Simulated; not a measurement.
## Electronic structure of CdTe in real space

Input

```
crystal:
  lattice:
    - [3.111710135, -3.140588365, 0.00043977]
    - [3.018871865, 3.048629635, -0.0923985]
    - [-0.09135978, -0.09135978, 6.090652]
  atoms:
    - { symbol: Cd, position: [0.27703, 0.72297, 0.75] }
    - { symbol: Cd, position: [0.72297, 0.27703, 0.25] }
    - { symbol: Te, position: [0.766137, 0.233863, 0.75] }
    - { symbol: Te, position: [0.233863, 0.766137, 0.25] }
kpoints:
  mp_grid: { grid: [9, 9, 6] }
scf:
  occupations: { method: fermi_dirac, width: 0.05 }
hamiltonian:
  xc: pbesol
  pseudopotentials: { kind: paw }
output:
  forces: true
  stress: true
  eigenvalues: true
  efg: { contact_densities: true }
  write_density: true
  write_potential: true
  elf: true
  volumetric_format: npy
```

Command:

```sh
dft run input.yaml --threads 1 --pin off --max-ram 6144MiB --backend cpu --events-out ev --progress --plain --runs-dir out
```

Below, planes, directions and counts refer to the conventional cell (a = 4.29 Å, b = 4.42 Å, c = 6.09 Å, α = 89.99°, β = 87.55°, γ = 89.45°).

Space group P-1; a structure from a database of computed crystals, not necessarily the ambient phase; changed on purpose from its base cell (equal xy, yz and zx shear strains of -3 %, PAW files); computed pressure about −3 GPa in this cell.

The calculation used an electronic-structure code, DFT, PBEsol, PAW with the program's default frozen-core files, scalar-relativistic.

The density is the valence pseudo-density of a PAW calculation; it isn't the true density close to the nuclei.

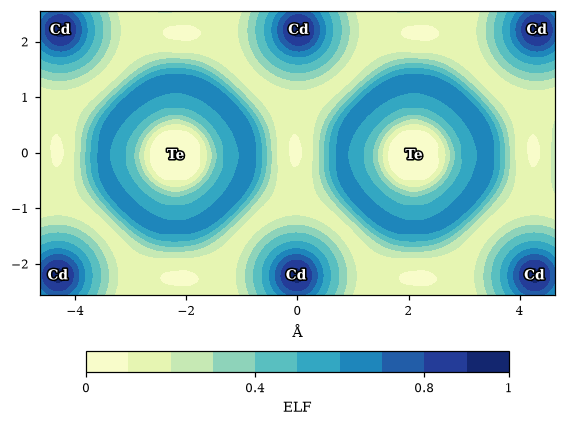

Figure 1. ELF on the (001) plane of the conventional cell.

> What does the map show?

- The plane passes through Cd and Te nuclei.
- Cd–Te (3.03 Å): the ELF peaks at about 0.65 in the valence shell of Te, 1.2 Å from its nucleus, and drops to about 0.15 between the two atoms.
- Cd–Te (3.06 Å): the ELF peaks at about 0.65 in the valence shell of Te, 1.3 Å from its nucleus, and drops to about 0.15 between the two atoms.
- Cd–Te (3.16 Å): the ELF peaks at about 0.65 in the valence shell of Te, 1.3 Å from its nucleus, and drops to about 0.15 between the two atoms.
- The features right at Cd lie inside the PAW spheres, where the map follows smoothed inner orbitals and isn't to be read closely.

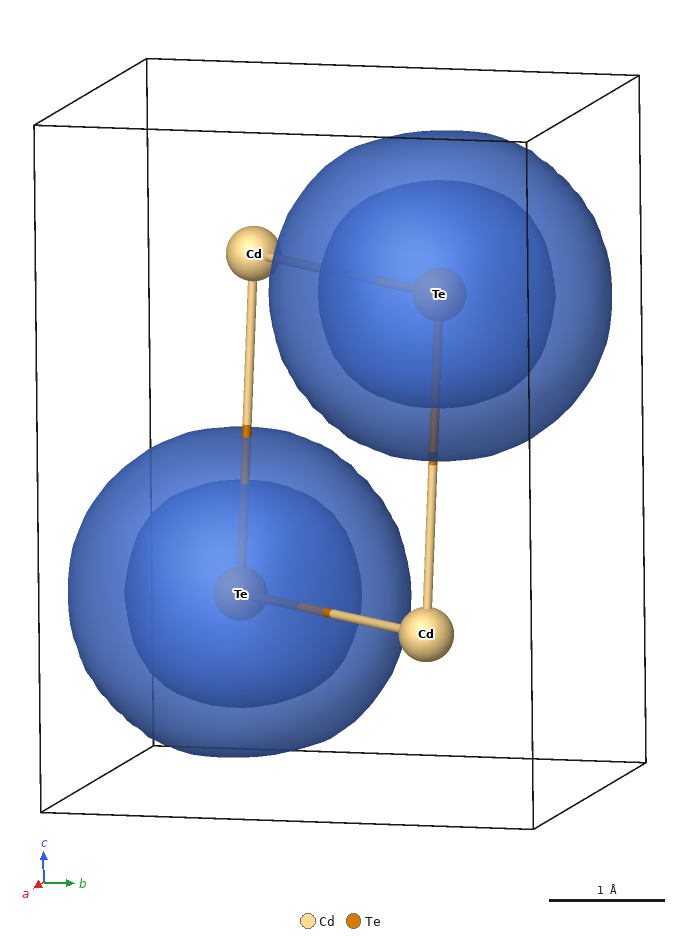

Figure 2. Isosurface of the electron localisation function at 0.55 (blue), seen slightly off an axis. Only the valence region is drawn (cores and ρ < 0.01 e/Å³ removed). Sticks mark near contacts.

> Describe the localisation domains.

The ELF exceeds this value in two regions wrapped around Te (the valence shell of each), counted in one cell of 4 atoms. Any copies at cell faces, edges or corners count once. Along the contacts the grid gives the following. Cd–Te (3.07 Å): the ELF peaks at about 0.65 in the valence shell of Te, 1.3 Å from its nucleus, and drops to about 0.15 between the two atoms.

> Metal or insulator at this level of theory?

It is gapless in this calculation (a metal or semimetal).

Time and hardware: the run behind this (4 atoms in its input) needed 65 s of wall time on one thread of Intel Xeon Platinum 8375C (Ice Lake), with a peak memory of 1 GiB. The host was shared with other jobs. The program was a development build.
